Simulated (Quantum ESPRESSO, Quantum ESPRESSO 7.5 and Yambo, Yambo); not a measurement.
# FeS2 (Marcasite): G0W0 on several meshes in Yambo

Aim: the GW shift of FeS2 (Marcasite) against the k mesh.

Program: Quantum ESPRESSO 7.5 and Yambo 5.3.0. Level of theory: PBE and many-body steps on it, plane waves. Results are calculated unless marked as measured.

The database entry behind the starting cell differs from later determinations by our own check (an axis about 0.6 % short against later determinations), so it need not match the best structure at ambient conditions.

**1. The starting structure**

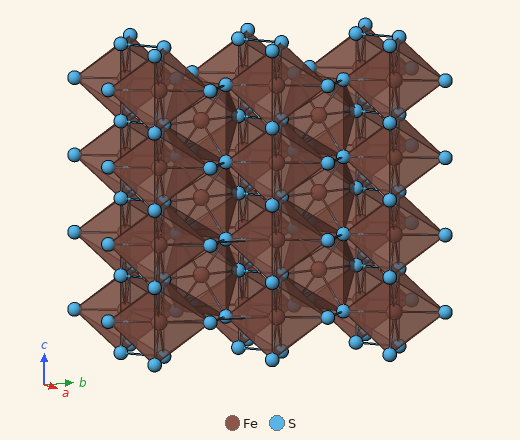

The starting structure, seen slightly off an axis (iron brown, sulfur blue). 1×2×3 cells are drawn. Some periodic images of atoms are drawn too.

The cell and positions come from the Crystallography Open Database and are kept as given unless a step says otherwise.

**2. Empty states on the mesh, 4×2×4 mesh, 364 bands**

This step: Quantum ESPRESSO 7.5; DFT, PBE, plane waves, norm-conserving pseudopotentials.

The sums over transitions need many empty states on a uniform mesh; this step solves for them.

File pw.in:

```
&control
  calculation = 'nscf'
  prefix = 'x'
  outdir = 'o'
  pseudo_dir = 'pseudo'
/
&system
  ibrav = 0
  nat = 6
  ntyp = 2
  ecutwfc = 82.0
  nbnd = 364
  force_symmorphic = .true.
/
&electrons
  conv_thr = 1e-9
  electron_maxstep = 80
  diago_full_acc = .true.
  diago_thr_init = 5e-6
/
ATOMIC_SPECIES
  Fe 55.845 Fe.upf
  S 32.06 S.upf
CELL_PARAMETERS angstrom
  4.4400000000 0.0000000000 0.0000000000
  0.0000000000 5.3900000000 0.0000000000
  0.0000000000 0.0000000000 3.3700000000
ATOMIC_POSITIONS crystal
  Fe 0.0000000000 0.0000000000 0.0000000000
  Fe 0.5000000000 0.5000000000 0.5000000000
  S 0.2030000000 0.3750000000 0.0000000000
  S 0.2970000000 0.8750000000 0.5000000000
  S 0.7970000000 0.6250000000 0.0000000000
  S 0.7030000000 0.1250000000 0.5000000000
K_POINTS automatic
  4 2 4 0 0 0
```

Launch:

```sh
OMP_NUM_THREADS=1 mpirun -n 4 pw.x -nk 4 -in pw.in > pw.out
```

Output:

```text
Program PWSCF v.7.5 starts

     This program is part of the open-source Quantum ESPRESSO suite
     for quantum simulation of materials; please cite
         "P. Giannozzi et al., J. Phys.:Condens. Matter 21 395502 (2009);
         "P. Giannozzi et al., J. Phys.:Condens. Matter 29 465901 (2017);
         "P. Giannozzi et al., J. Chem. Phys. 152 154105 (2020);
     in publications or presentations arising from this work. More details at

     Atomic positions and unit cell read from directory:
     o/x.save/

     Message from routine setup:
[...]
41.4231  41.4231  42.2441  42.2441  42.8746  42.8746  44.1644  44.1644
     [... 34 further rows ...]
   145.2388 145.2388 145.8795 145.8795 145.9682 145.9682 146.7881 146.7881
   148.3220 148.3220 148.5680 148.5680

          k = 0.0000-0.4119 0.0000 (  6806 PWs)   bands (ev):

     [... further k-points ...]

     highest occupied, lowest unoccupied level (ev):    12.7389   13.5674

     XML data file, pseudopotentials, collected wavefunctions

=------------------------------------------------------------------------------=
   JOB DONE.
=------------------------------------------------------------------------------=
```

Elapsed: 2.5 min, on 4 MPI ranks of Intel Xeon 6975P-C (Granite Rapids), shared host; peak memory 1.1 GiB; 9.9 min of CPU time.

This step gave:

- gap: 0.8285 eV
- k of the valence top: 0.25, 0, 0.25
- k of the conduction bottom: 0, -0.5, -0.5
- least direct gap: 1.171 eV
- k points computed: 18
- lowest point of the top converged band, above the valence top: 133.3991 eV

On this mesh the gap is 0.829 eV.

The density comes from a self-consistent run that is not shown.

**3. Conversion and set-up**

This step: Yambo 5.3.0; conversion and set-up on PBE, plane waves, norm-conserving pseudopotentials.

The states are converted to the many-body program's format and the q mesh is built.

Launch:

```sh
(cd o/x.save; p2y > p2y.log; mv SAVE ../..); yambo > setup.log
```

Output:

```text
 Yambo, version 5.3.0

 [02] CORE Variables Setup
 =========================

  [02.01] Unit cells
  ==================

  Cell kind             :  Unknown
  Atoms in the cell     :  Fe  S
  number of Fe atoms    :  2
  number of S  atoms    :   4

  List of atomic masses
  Mass of Fe    :  55.84500
  Mass of S     :  32.06000

  List of atomic coordinates    : [cc]
  Fe1       :  0.000000  0.000000  0.000000  order 1
  Fe2       :  4.195192  5.092812  3.184189  order 2
  S1       :  1.703248  3.819609  0.000000  order 3
  S2       :  2.491944  8.912421  3.184189  order 4
[...]
K/Q-points units:
 rlu = crystal or reduced units; cc = cartesian coordinates; iku = interal k-units

 Q [ 1]         [rlu]:  0.000000  0.000000  0.000000
 Q [ 2]         [rlu]:  0.000000  0.000000  0.250000
 Q [ 3]         [rlu]:  0.000000  0.000000 -0.500000
[...]
Q [ 8]         [rlu]:  0.250000  0.000000  0.250000
 Q [ 9]         [rlu]:  0.250000  0.000000 -0.500000
 Q [10]         [rlu]:  0.250000 -0.500000  0.000000
     [... 6 further rows ...]
 Q [17]         [rlu]: -0.500000 -0.500000  0.250000
 Q [18]         [rlu]: -0.500000 -0.500000 -0.500000

  [03.01] X indexes
  =================

   [03.01.01] Sigma indexes
   ========================

 [06] Game Over & Game summary
```

**4. 4×2×4**

G0W0 replaces the xc potential by the self-energy, built once from these orbitals. Only a window of levels is corrected, while the sums run over the empty bands that the input names.

This step: G0W0 on PBE, plane waves, norm-conserving pseudopotentials.

File gw2.in:

```
HF_and_locXC
gw0
dyson
ppa
em1d
rim_cut
RandQpts= 1000000
RandGvec= 1 RL
EXXRLvcs= 82 Ry
VXCRLvcs= 328 Ry
Chimod= "HARTREE"
% BndsRnXp
 1 | 165 |
%
NGsBlkXp= 10 Ry
% LongDrXp
 1 | 1 | 1 |
%
% GbndRnge
 1 | 165 |
%
DysSolver= "n"
ExtendOut
PPAPntXp= 27.21138 eV
% QPkrange
 8 | 8 | 27 | 30 |
 6 | 6 | 27 | 30 |
 1 | 1 | 27 | 30 |
%
```

Launch:

```sh
OMP_NUM_THREADS=1 mpirun -n 4 yambo -F gw2.in -J gw2 -C gw2 > gw2.log
```

Output:

```text
 Yambo, version 5.3.0

 [02] CORE Variables Setup
 =========================

  [... cell, symmetries and grids as in the set-up ...]

  [02.05] Energies & Occupations
  ==============================

  [X] === General ===
  [X] Electronic Temperature                        :  0.000000  0.000000 [eV K]
  [X] Bosonic    Temperature                        :  0.000000  0.000000 [eV K]
  [X] Finite Temperature mode                       : no
  [X] El. density                                   :  0.69436E+24 [cm-3]
  [X] Fermi Level                                   :  12.73885 [eV]

  [X] === Gaps and Widths ===
  [X] Conduction Band Min                           :  0.828547 [eV]
  [X] Valence Band Max                              :  0.000000 [eV]
  [X] Filled Bands                                  :  28
  [X] Empty Bands                                   :    29   364
  [X] Direct Gap                                    :  1.171307 [eV]
  [X] Direct Gap localized at k                     :   6
  [X] Indirect Gap                                  :  0.828547 [eV]
  [X] Indirect Gap between kpts                     :   8   6
  [X] Last valence band width                       :  0.925234 [eV]
  [X] 1st conduction band width                     :  0.947486 [eV]

 [03] Transferred momenta grid and indexing
 ==========================================

 IBZ Q-points                                      :  18
 BZ  Q-points                                      :   32

 K/Q-points units:
 rlu = crystal or reduced units; cc = cartesian coordinates; iku = interal k-units

 Q [ 1]         [rlu]:  0.000000  0.000000  0.000000
 Q [ 2]         [rlu]:  0.000000  0.000000  0.250000
 Q [ 3]         [rlu]:  0.000000  0.000000 -0.500000
 Q [ 4]         [rlu]:  0.000000 -0.500000  0.000000
 Q [ 5]         [rlu]:  0.000000 -0.500000  0.250000
 Q [ 6]         [rlu]:  0.000000 -0.500000 -0.500000
 Q [ 7]         [rlu]:  0.250000  0.000000  0.000000
 Q [ 8]         [rlu]:  0.250000  0.000000  0.250000
 Q [ 9]         [rlu]:  0.250000  0.000000 -0.500000
 Q [10]         [rlu]:  0.250000 -0.500000  0.000000
     [... 6 further rows ...]
 Q [17]         [rlu]: -0.500000 -0.500000  0.250000
 Q [18]         [rlu]: -0.500000 -0.500000 -0.500000

 [04] Coloumb potential Random Integration (RIM)
 ===============================================

  [04.01] RIM initialization
  ==========================

  * Diagonal components only detected *

  8 x (sBL volume)        :  0.113941 [a.u.]
  sBZ random points       :  1000000
  Points outside the sBZ  :   7992674
  RL volume               :  0.455765 [a.u.]
  Integrated volume       :  0.456183 [a.u.]

  [04.02] RIM integrals
  =====================

  Gamma point sphere radius             :  0.087938 [a.u.]
  Points outside the sphere             :   799957
  [Int_sBZ(q=0) 1/q^2]*(Vol_sBZ)^(-1/3) =:  7.516099
                                 should be <:  7.795600

  Summary of Coulomb integrals for non-metallic bands |Q|[au] RIM/Bare

  Q [1] 0.100000E-4 0.964146 * Q [7] 0.187214 0.870156
  Q [2] 0.246656 1.041117 * Q [4] 0.308434 1.164716
  Q [8] 0.309658 1.012278 * Q [10] 0.360805 1.082167
  Q [13] 0.374428 0.969121 * Q [5] 0.394931 1.085846
  Q [11] 0.437058 1.051129 * Q [14] 0.448369 0.993112
  Q [16] 0.485106 1.017945 * Q [3] 0.493311 1.016749
  Q [9] 0.527641 1.011751 * Q [17] 0.544212 1.015843
  Q [6] 0.581797 1.024693 * Q [12] 0.611176 1.019169
  Q [15] 0.619316 1.004391 * Q [18] 0.691870 1.010305

 [WARNING] [Xp] User bands 1-165 break level degeneracy

 [05] Dipoles
 ============

  [05.01] Setup: observables and procedures
  =========================================

  [WARNING] [x,Vnl] slows the Dipoles computation. To neglect it rename the ns.kb_pp file

 [06] Dynamic Dielectric Matrix (PPA)
 ====================================

 [WR./gw2//ndb.pp]---------------------------------------------------------------
  Brillouin Zone Q/K grids (IBZ/BZ)                :   18   32   18   32
  RL vectors                                       :   8413 [WF]
  Coulomb cutoff potential                         : none
  Electronic Temperature                           :  0.000000 [K]
  Bosonic    Temperature                           :  0.000000 [K]
  PPA    diel. fun.  energies                      : Perdew, Burke & Ernzerhof(X)+Perdew, Burke & Ernzerhof(C)
  wavefunctions                                    : Perdew, Burke & Ernzerhof(X)+Perdew, Burke & Ernzerhof(C)
  Global Gauge                                     : length
  X matrix size                                    :  297
  X band range                                     :    1  165
  X e/h energy range                               : -1.000000 -1.000000 [eV]
  X Time ordering                                  : R
  X Hxc Kernel                                     : HARTREE
  X Drude frequency                                :  0.000000  0.000000
  X poles                                          :  100.0000 [o/o]
  RL vectors in the sum                            :   8413
  [r,Vnl] included                                 : yes
  Field direction                                  :  0.577350E-5  0.577350E-5  0.577350E-5
  BZ energy Double Grid                            : no
  BZ energy DbGd points                            : 0
  BZ Q point size factor                           : -1.000000
  X Optical Averaged directions                    : none

 [07] Local Exchange-Correlation + Non-Local Fock
 ================================================

 [VXC] Plane waves :   54623
 [EXS] Plane waves :   6815

 QP @ state[ 1 ] K range:  1  1
 QP @ state[ 1 ] b range:  27  30
 QP @ state[ 2 ] K range:   6   6
 QP @ state[ 2 ] b range:  27  30
 QP @ state[ 3 ] K range:   8   8
 QP @ state[ 3 ] b range:  27  30

 [xc] Functional : Perdew, Burke & Ernzerhof(X)+Perdew, Burke & Ernzerhof(C)
 [xc] LIBXC used to calculate xc functional
  PP Number of Atomic Species                      :  2
  NLCC RL compoments                               :   54623
  PP Number of Atomic Species                      :  2
  NLCC RL compoments                               :   54623

 [xc] E_xc :  -35.09860 [Ha]
      E_xc :  -70.19719 [Ry]

  Local XC kind (lXC) : Perdew, Burke & Ernzerhof(X)+Perdew, Burke & Ernzerhof(C)
  Non-Local XC kind (nlXC) : Hartree-Fock

  Corrections @ K [1] :  [eV]
 <27|nlXC|27> = -30.39595 -0.31591E-17 <27|lXC|27> = -26.40828  0.000000
 <28|nlXC|28> = -27.58984  0.11337E-16 <28|lXC|28> = -25.53873  0.000000
 <29|nlXC|29> = -9.678085 -0.17481E-17 <29|lXC|29> = -13.29749  0.000000
 <30|nlXC|30> = -22.27416 -0.23005E-17 <30|lXC|30> = -26.69402  0.000000

  Corrections @ K [6] :  [eV]
 <27|nlXC|27> = -32.52967  0.18609E-16 <27|lXC|27> = -27.10624  0.75527E-15
 <28|nlXC|28> = -32.52910 -0.14721E-16 <28|lXC|28> = -27.10644  0.000000
[...]
Corrections @ K [8] :  [eV]
[...]
<28|nlXC|28> = -29.65248  0.21706E-17 <28|lXC|28> = -25.34800  0.000000
 <29|nlXC|29> = -17.87487  0.18515E-17 <29|lXC|29> = -23.79391 -0.75527E-15
 <30|nlXC|30> = -18.64312 -0.33978E-17 <30|lXC|30> = -23.72930  0.000000

 [08] Dyson equation: Newton solver
 ==================================

  [08.01] G0W0 (W PPA)
  ====================

  [  GW  ] Bands range     :    1  165
  [GW/PPA] G damping       :  0.100000 [eV]

  QP @ state[ 1 ] K range:  1  1
  QP @ state[ 1 ] b range:  27  30
  QP @ state[ 2 ] K range:   6   6
  QP @ state[ 2 ] b range:  27  30
  QP @ state[ 3 ] K range:   8   8
  QP @ state[ 3 ] b range:  27  30

   Sc/G bands                                       :    1  165
   Sc/G damping                                     :  0.100000 ev
   Sc bands terminator                              : no
   Sx RL components                                 :   6815

   QP @ state[ 1 ] K range                          :  1  1
   QP @ state[ 1 ] b range                          :  27  30
   QP @ state[ 2 ] K range                          :   6   6
   QP @ state[ 2 ] b range                          :  27  30
   QP @ state[ 3 ] K range                          :   8   8
   QP @ state[ 3 ] b range                          :  27  30
   GF energies kind                                 : Perdew, Burke & Ernzerhof(X)+Perdew, Burke & Ernzerhof(C)
   GF WF`s kind                                     : Perdew, Burke & Ernzerhof(X)+Perdew, Burke & Ernzerhof(C)
   Xs energies kind                                 : Perdew, Burke & Ernzerhof(X)+Perdew, Burke & Ernzerhof(C)
   Xs WF`s kind                                     : Perdew, Burke & Ernzerhof(X)+Perdew, Burke & Ernzerhof(C)

 [11] Game Over & Game summary
```

This step gave:

```
G0W0 gap on the points computed              : 0.4242 eV
starting gap on the mesh                     : 0.8285 eV
k of the valence top                         : 0.25, 0, 0.25
k of the conduction bottom                   : 0, 0, 0
least direct G0W0 gap on the computed points : 0.8410 eV
Z at the valence top                         : 0.7219
Z at the conduction bottom                   : 0.7855
```

The gap on the mesh goes from 0.83 eV to 0.42 eV, a correction of −0.40 eV.

**5. Empty states on the mesh, 2×2×4 mesh, 165 bands**

This step: Quantum ESPRESSO 7.5; DFT, PBE, plane waves, norm-conserving pseudopotentials.

pw.in: that of step 2 with these lines changed.

```diff
@@ -11,3 +11,3 @@
   ecutwfc = 82.0
-  nbnd = 364
+  nbnd = 165
   force_symmorphic = .true.
@@ -35,2 +35,2 @@
 K_POINTS automatic
-  4 2 4 0 0 0
+  2 2 4 0 0 0
```

Launch:

```sh
OMP_NUM_THREADS=1 mpirun -n 4 pw.x -nk 4 -in pw.in > pw.out
```

Output:

```text
[banner, memory and clock lines left out]
Program PWSCF v.7.5 starts

     Atomic positions and unit cell read from directory:
     o/x.save/

     Message from routine setup:
     using ibrav=0 with symmetry is DISCOURAGED, use correct ibrav instead

     G-vector sticks info

     bravais-lattice index     =            0
     lattice parameter (alat)  =       8.3904  a.u.
     unit-cell volume          =     544.2497 (a.u.)^3
     number of atoms/cell      =            6
     number of atomic types    =            2
     number of electrons       =        56.00
[...]
[... 9 further rows ...]
[...]
80.3761  81.2133  81.6140  81.7527  82.1365

          k = 0.0000 0.0000-0.6588 (  6846 PWs)   bands (ev):

[...]
41.4231  41.4231  42.2441  42.2441  42.8746  42.8746  44.1644  44.1644
     [... 9 further rows ...]
    78.4132  78.4132  79.1736  79.1736  79.9478  79.9478  81.1721  81.1721
    81.2002  81.2002  82.0625  82.0625  83.1376

          k = 0.0000-0.4119 0.0000 (  6806 PWs)   bands (ev):

     [... further k-points ...]

     highest occupied, lowest unoccupied level (ev):    12.7296   13.5674

     XML data file, pseudopotentials, collected wavefunctions
```

Elapsed: 30 s, on 4 MPI ranks; peak memory 0.66 GiB; 2 min of CPU time.

This step gave:

* gap: 0.8378 eV
* k of the valence top: 0, -0.5, 0.25
* k of the conduction bottom: 0, -0.5, -0.5
* least direct gap: 1.171 eV
* k points computed: 12
* lowest point of the top converged band, above the valence top: 68.1952 eV

On this mesh the gap is 0.838 eV.

(Continued in part 2 of 2.)

[Paths, hosts, dates, memory and timing lines, banners, echoed tables and standing remarks are left out of the program output.]

[Logs are printed without paths, hosts, clocks, repeated set-up lines and the standing remarks that a program may print on its own settings, such as how far it seeks lower states.]

[Runs of the session that timed out or met a known fault of the program may be left out.]

[Hosts, paths, dates, database ids (printed as entryN), source tags and the programs' standing remarks are cut or masked in the printed files.]
